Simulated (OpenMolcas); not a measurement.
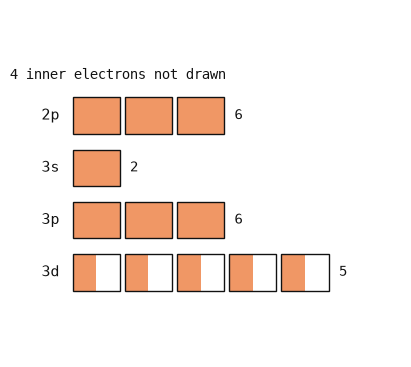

Fig. 1: The outer shells of the leading configuration of the lowest level: a box for each of the 2l + 1 orbitals, shaded by the share of the shell that is filled, with the electron count at the right.

Multiconfigurational calculation: Fe³⁺ (part 1 of 2)

System: Fe³⁺, among 3 point charges of −1 e at 2.04 Å, trigonal planar (D3h), whose field is part of the energies.
Method: state-averaged CASSCF, active space 5 electrons in the shell 3d, basis ANO-RCC-VDZP, DKH2 scalar Hamiltonian, spin-orbit coupling by RASSI with atomic mean-field integrals (OpenMolcas).

Input file:
```
&GATEWAY
Coord
1

Fe 0.0 0.0 0.0
Basis=ANO-RCC-VDZP
Group=NoSym
NoMove
AngMom=0.0 0.0 0.0
AMFI
XField
3 Angstrom 0
2.040000 0.000000 0.000000 -1.000000
-1.020000 1.766692 0.000000 -1.000000
-1.020000 -1.766692 0.000000 -1.000000
&SEWARD
&RASSCF
FileOrb=start.orb
Symmetry=1
Spin=6
nActEl=5 0 0
Inactive=9
Ras2=5
CIRoot=1 1 1
SDav=1
CIMx=300
Iter=120 100
PrWF=0.3
OrbListing=Nothing
MaxOrb=0
>>> COPY $Project.JobIph JOB001
&RASSCF
FileOrb=start.orb
Symmetry=1
Spin=4
nActEl=5 0 0
Inactive=9
Ras2=5
CIRoot=24 24 1
SDav=24
CIMx=300
Iter=120 100
PrWF=0.3
OrbListing=Nothing
MaxOrb=0
>>> COPY $Project.JobIph JOB002
&RASSCF
FileOrb=start.orb
Symmetry=1
Spin=2
nActEl=5 0 0
Inactive=9
Ras2=5
CIRoot=75 75 1
SDav=75
CIMx=300
Iter=120 100
PrWF=0.3
OrbListing=Nothing
MaxOrb=0
>>> COPY $Project.JobIph JOB003
&RASSI
NrOfJobIphs=3 1 24 75
1
1 2 3 4 5 6 7 8 9 10 11 12 13 14 15 16 17 18 19 20 21 22 23 24
1 2 3 4 5 6 7 8 9 10 11 12 13 14 15 16 17 18 19 20 21 22 23 24 25 26 27
28 29 30 31 32 33 34 35 36 37 38 39 40 41 42 43 44 45 46 47 48 49 50 51
52 53 54 55 56 57 58 59 60 61 62 63 64 65 66 67 68 69 70 71 72 73 74 75
IphNames
JOB001
JOB002
JOB003
EJob
SpinOrbit
DIPRint=1.0
SOCoupling=1000.0
Subsets=2
Property=9
'ANGMOM' 1 'ANGMOM' 2 'ANGMOM' 3 'MLTPL  1' 1 'MLTPL  1' 2 'MLTPL  1' 3
'AMFI' 1 'AMFI' 2 'AMFI' 3
SOProperty=3
'ANGMOM' 1 'ANGMOM' 2 'ANGMOM' 3
```

The file start.orb holds starting orbitals from an earlier step. A driver script formed the levels outside the program, from RASSI's spin-orbit matrix and the active-space energies, averaged over the components of each term or state.

Log (extracts):
```
--- SEWARD ---
Basis set label: FE.ANO-RCC...5S4P2D1F.

      Electronic valence basis set:
      ------------------
      Associated Effective Charge  26.000000 au
      Associated Actual Charge     26.000000 au
      Nuclear Model: Point charge

      Shell  nPrim  nBasis  Cartesian Spherical Contaminant
         s      21       5        X
         p      15       4        X
         d      10       2                 X
         f       6       1                 X
                  Relativistic Douglas-Kroll-Hess integrals:
                    - DKH order of Hamiltonian: 2
                    - DKH order of Properties : 0
                  Atomic mean-field integrals
--- RASSCF ---
Wave function specifications:
      -----------------------------

      Number of closed shell electrons          18
      Number of electrons in active shells       5
      Max number of holes in RAS1 space          0
      Max nr of electrons in RAS3 space          0
      Number of inactive orbitals                9
      Number of active orbitals                  5
      Number of secondary orbitals              20
      Spin quantum number                      2.5
      State symmetry                             1
Orbital specifications:
      -----------------------

      Symmetry species                           1
                                                 a
      Frozen orbitals                            0
      Inactive orbitals                          9
      Active orbitals                            5
      RAS1 orbitals                              0
      RAS2 orbitals                              5
      RAS3 orbitals                              0
      Secondary orbitals                        20
      Deleted orbitals                           0
      Number of basis functions                 34
      Number of CSFs                             1
      Number of root(s) required                 1
      Iter CI   SX   CI       RASSCF       Energy    max ROT     max BLB   max BLB  Level Ln srch  Step   QN
          iter iter root      energy       change     param      element    value   shift minimum  type update
 Nr of preliminary CI iterations:   1
      Total energies have been shifted. Add                -1000.00 au
        1   1    7    1  -271.52430847    0.00E+00  -1.86E-01*   7  20 1 -3.87E-01*  0.00   0.00    SX    NO
        2   1    7    1  -271.77755985   -2.53E-01* -6.40E-02    9  22 1  2.82E-01*  0.05   0.00    SX    NO
        3   1    7    1  -271.80203527   -2.45E-02*  4.62E-02    7  20 1 -1.04E-01*  0.00   0.00    SX    NO
        4   1    7    1  -271.80941141   -7.38E-03* -2.85E-02    9  22 1  7.37E-02*  0.00   0.00    SX    NO
        5   1    6    1  -271.81187677   -2.47E-03* -1.09E-02    7  20 1 -4.62E-02*  0.00   0.60    LS   YES
        6   1    6    1  -271.81390259   -2.03E-03* -1.29E-03   12  25 1  1.68E-03*  0.00   1.05    QN   YES
        7   1    5    1  -271.81391075   -8.16E-06* -3.76E-04    9  22 1  2.60E-04*  0.00   0.98    QN   YES
        8   1    4    1  -271.81391089   -1.43E-07*  8.39E-05   12  16 1  9.78E-05   0.00   0.77    QN   YES
        9   1    3    1  -271.81391091   -1.92E-08*  6.38E-06    7  14 1  7.20E-06   0.00   0.99    QN   YES
       10   1    3    1  -271.81391091   -1.35E-10   1.56E-06    7  14 1  2.19E-06   0.00   0.90    QN   YES
      Convergence after 10 iterations
       11   1    3    1  -271.81391091   -1.07E-11   1.56E-06    7  14 1  5.60E-07   0.00   0.90    QN   YES
      Natural orbitals and occupation numbers for root  1
      sym 1:   1.000000   1.000000   1.000000   1.000000   1.000000
::    RASSCF root number  1 Total energy:  -1271.81391091
--- RASSCF ---
Wave function specifications:
      -----------------------------

      Number of closed shell electrons          18
      Number of electrons in active shells       5
      Max number of holes in RAS1 space          0
      Max nr of electrons in RAS3 space          0
      Number of inactive orbitals                9
      Number of active orbitals                  5
      Number of secondary orbitals              20
      Spin quantum number                      1.5
      State symmetry                             1
Orbital specifications:
      -----------------------

      Symmetry species                           1
                                                 a
      Frozen orbitals                            0
      Inactive orbitals                          9
      Active orbitals                            5
      RAS1 orbitals                              0
      RAS2 orbitals                              5
      RAS3 orbitals                              0
      Secondary orbitals                        20
      Deleted orbitals                           0
      Number of basis functions                 34
      Number of CSFs                            24
      Number of root(s) required                24
      Iter CI   SX   CI       RASSCF       Energy    max ROT     max BLB   max BLB  Level Ln srch  Step   QN
          iter iter root      energy       change     param      element    value   shift minimum  type update
 Nr of preliminary CI iterations:   1
      Total energies have been shifted. Add                -1000.00 au
        1   1    6    0  -271.59705820    0.00E+00   1.71E-02   10  23 1 -2.38E-02*  0.00   0.00    SX    NO
        2   1    6    0  -271.59813957   -1.08E-03* -7.98E-03    9  20 1 -2.47E-02*  0.00   0.00    SX    NO
        3   1    6    0  -271.59837601   -2.36E-04* -5.64E-03    9  20 1  1.33E-02*  0.00   0.00    SX    NO
        4   1    6    0  -271.59847125   -9.52E-05* -3.67E-03    9  20 1 -9.09E-03*  0.00   0.00    SX    NO
        5   1    6    0  -271.59851319   -4.19E-05* -1.45E-03    9  20 1  5.94E-03*  0.00   0.60    QN   YES
        6   1    4    0  -271.59854478   -3.16E-05*  5.40E-06    9  20 1  3.00E-05   0.00   1.00    QN   YES
        7   1    3    0  -271.59854478   -5.64E-10  -1.83E-06   12  16 1 -1.40E-06   0.00   0.98    QN   YES
      Convergence after  7 iterations
        8   1    3    0  -271.59854478   -5.46E-12  -1.83E-06   12  16 1  5.02E-07   0.00   0.98    QN   YES
      Natural orbitals and occupation numbers for root  1
      sym 1:   0.874520   1.125480   1.000000   1.125480   0.874520
      Natural orbitals and occupation numbers for root  2
      sym 1:   0.874510   1.125490   1.000000   1.125490   0.874510
      Natural orbitals and occupation numbers for root  3
      sym 1:   1.000000   1.000000   1.139502   1.000000   0.860498
::    RASSCF root number  1 Total energy:  -1271.64550935
::    RASSCF root number  2 Total energy:  -1271.64549900
::    RASSCF root number  3 Total energy:  -1271.64531124
::    RASSCF root number  4 Total energy:  -1271.64531124
::    RASSCF root number  5 Total energy:  -1271.64480720
::    RASSCF root number  6 Total energy:  -1271.64480720
::    RASSCF root number  7 Total energy:  -1271.64447078
::    RASSCF root number  8 Total energy:  -1271.64290795
::    RASSCF root number  9 Total energy:  -1271.64290795
::    RASSCF root number 10 Total energy:  -1271.62256094
::    RASSCF root number 11 Total energy:  -1271.62256094
::    RASSCF root number 12 Total energy:  -1271.61684291
::    RASSCF root number 13 Total energy:  -1271.60580513
::    RASSCF root number 14 Total energy:  -1271.60580513
::    RASSCF root number 15 Total energy:  -1271.60159190
::    RASSCF root number 16 Total energy:  -1271.59887672
::    RASSCF root number 17 Total energy:  -1271.59887672
::    RASSCF root number 18 Total energy:  -1271.52976032
::    RASSCF root number 19 Total energy:  -1271.52785766
::    RASSCF root number 20 Total energy:  -1271.52785766
::    RASSCF root number 21 Total energy:  -1271.52694395
::    RASSCF root number 22 Total energy:  -1271.52694356
::    RASSCF root number 23 Total energy:  -1271.52562967
::    RASSCF root number 24 Total energy:  -1271.52562967
--- RASSCF ---
Wave function specifications:
      -----------------------------

      Number of closed shell electrons          18
      Number of electrons in active shells       5
      Max number of holes in RAS1 space          0
      Max nr of electrons in RAS3 space          0
      Number of inactive orbitals                9
      Number of active orbitals                  5
      Number of secondary orbitals              20
      Spin quantum number                      0.5
      State symmetry                             1
Orbital specifications:
      -----------------------

      Symmetry species                           1
                                                 a
      Frozen orbitals                            0
      Inactive orbitals                          9
      Active orbitals                            5
      RAS1 orbitals                              0
      RAS2 orbitals                              5
      RAS3 orbitals                              0
      Secondary orbitals                        20
      Deleted orbitals                           0
      Number of basis functions                 34
      Number of CSFs                            75
      Number of root(s) required                75
      Iter CI   SX   CI       RASSCF       Energy    max ROT     max BLB   max BLB  Level Ln srch  Step   QN
          iter iter root      energy       change     param      element    value   shift minimum  type update
 Nr of preliminary CI iterations:   1
      Total energies have been shifted. Add                -1000.00 au
        1   1    6    0  -271.47022157    0.00E+00   1.02E-02   12  25 1 -1.41E-02*  0.00   0.00    SX    NO
        2   1    6    0  -271.47061715   -3.96E-04* -4.79E-03    8  21 1 -1.50E-02*  0.00   0.00    SX    NO
        3   1    6    0  -271.47070207   -8.49E-05* -3.40E-03    8  21 1  8.01E-03*  0.00   0.00    SX    NO
        4   1    6    0  -271.47073668   -3.46E-05* -2.20E-03    8  21 1 -5.50E-03*  0.00   0.00    SX    NO
        5   1    6    0  -271.47075177   -1.51E-05* -8.73E-04    8  21 1  3.59E-03*  0.00   0.60    QN   YES
        6   1    3    0  -271.47076318   -1.14E-05* -2.13E-06    8  21 1  9.67E-06   0.00   1.00    QN   YES
        7   1    2    0  -271.47076318   -7.46E-11  -2.71E-07   12  16 1 -1.88E-07   0.00   1.00    QN   YES
      Convergence after  7 iterations
        8   1    2    0  -271.47076318   -2.27E-12  -2.71E-07   12  16 1  7.03E-08   0.00   1.00    QN   YES
      Natural orbitals and occupation numbers for root  1
      sym 1:   0.999704   1.117403   0.926811   1.116152   0.839931
      Natural orbitals and occupation numbers for root  2
      sym 1:   0.839932   1.116152   0.926809   1.117403   0.999705
      Natural orbitals and occupation numbers for root  3
      sym 1:   0.930809   1.072847   1.067102   1.015797   0.913445
::    RASSCF root number  1 Total energy:  -1271.57298109
::    RASSCF root number  2 Total energy:  -1271.57298109
::    RASSCF root number  3 Total energy:  -1271.57295421
::    RASSCF root number  4 Total energy:  -1271.57295420
::    RASSCF root number  5 Total energy:  -1271.57292239
::    RASSCF root number  6 Total energy:  -1271.57283129
::    RASSCF root number  7 Total energy:  -1271.57282421
::    RASSCF root number  8 Total energy:  -1271.57241538
::    RASSCF root number  9 Total energy:  -1271.57241538
::    RASSCF root number 10 Total energy:  -1271.57192816
::    RASSCF root number 11 Total energy:  -1271.57192816
::    RASSCF root number 12 Total energy:  -1271.57176060
::    RASSCF root number 13 Total energy:  -1271.57176059
::    RASSCF root number 14 Total energy:  -1271.54263936
::    RASSCF root number 15 Total energy:  -1271.54263936
::    RASSCF root number 16 Total energy:  -1271.54019044
::    RASSCF root number 17 Total energy:  -1271.54019043
::    RASSCF root number 18 Total energy:  -1271.53982951
::    RASSCF root number 19 Total energy:  -1271.53620322
::    RASSCF root number 20 Total energy:  -1271.53618587
::    RASSCF root number 21 Total energy:  -1271.53584253
::    RASSCF root number 22 Total energy:  -1271.53489863
::    RASSCF root number 23 Total energy:  -1271.53489863
::    RASSCF root number 24 Total energy:  -1271.53112326
::    RASSCF root number 25 Total energy:  -1271.53112326
::    RASSCF root number 26 Total energy:  -1271.52377574
::    RASSCF root number 27 Total energy:  -1271.52377177
::    RASSCF root number 28 Total energy:  -1271.52369740
::    RASSCF root number 29 Total energy:  -1271.52369740
::    RASSCF root number 30 Total energy:  -1271.52275118
```

(Continued in part 2.) Outcome of the run: converged.

Cost: the OpenMolcas run behind this took 23 s (wall time) on one thread (processor not recorded).
